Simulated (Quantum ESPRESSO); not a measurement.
# Energy of CaFe₂As₂ against its magnetic moment

CaFe₂As₂, orthorhombic, space group Fmmm (No. 69), with a = 5.488 Å, b = 5.495 Å and c = 11.802 Å. The total spin moment was held at a series of values (the cell holds 5 atoms), computed with LDA in Quantum ESPRESSO (a plane-wave cutoff of 544 eV and 8 × 8 × 8 k-points). The second plot shows the slope dE/dM, which is the magnetic field needed to hold each moment. Energies count from the state without a moment.

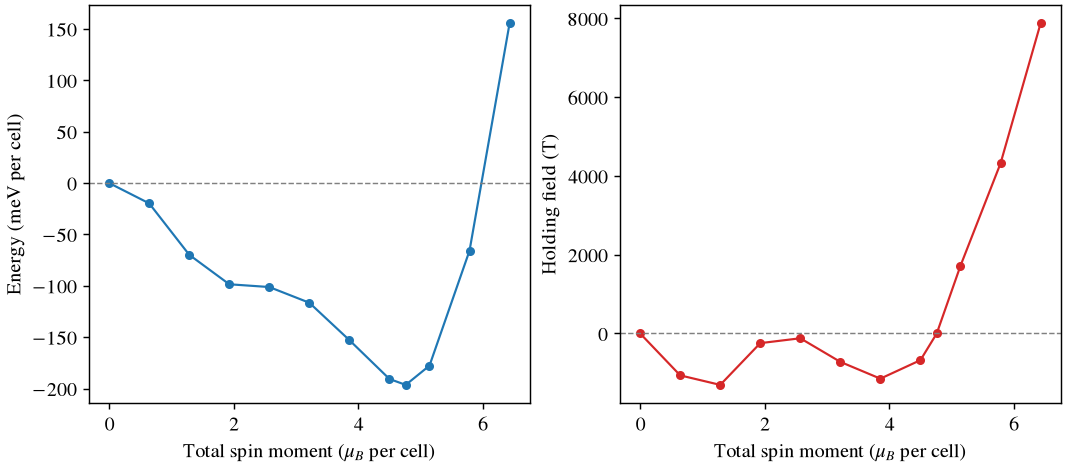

The curve falls from the start: without spin the crystal is unstable towards a moment, as by Stoner's criterion. A run with a free moment settles at 4.76 μB per cell, where the slope vanishes. The lowest point of the curve is 196 meV below the state without spin. Holding 6.43 μB would take about 7900 T, far more than any laboratory magnet gives. Antiferromagnetic orders need runs of their own, so this doesn't tell whether one of them lies lower. The cell is a computed one from the Materials Project, not a measured one.

Wall times in the study that this comes from, which may hold more runs than are used here (Quantum ESPRESSO's pw.x, SCF, LDA, spin-polarised, CaFe2As2, 5 atoms, k-mesh 8×8×8, cutoff 544.2 eV): 12 runs, 2.6 to 3 min each, on 4 MPI ranks of Arm Neoverse V1, shared host.

[This study's Quantum ESPRESSO runs used version 7.5.]
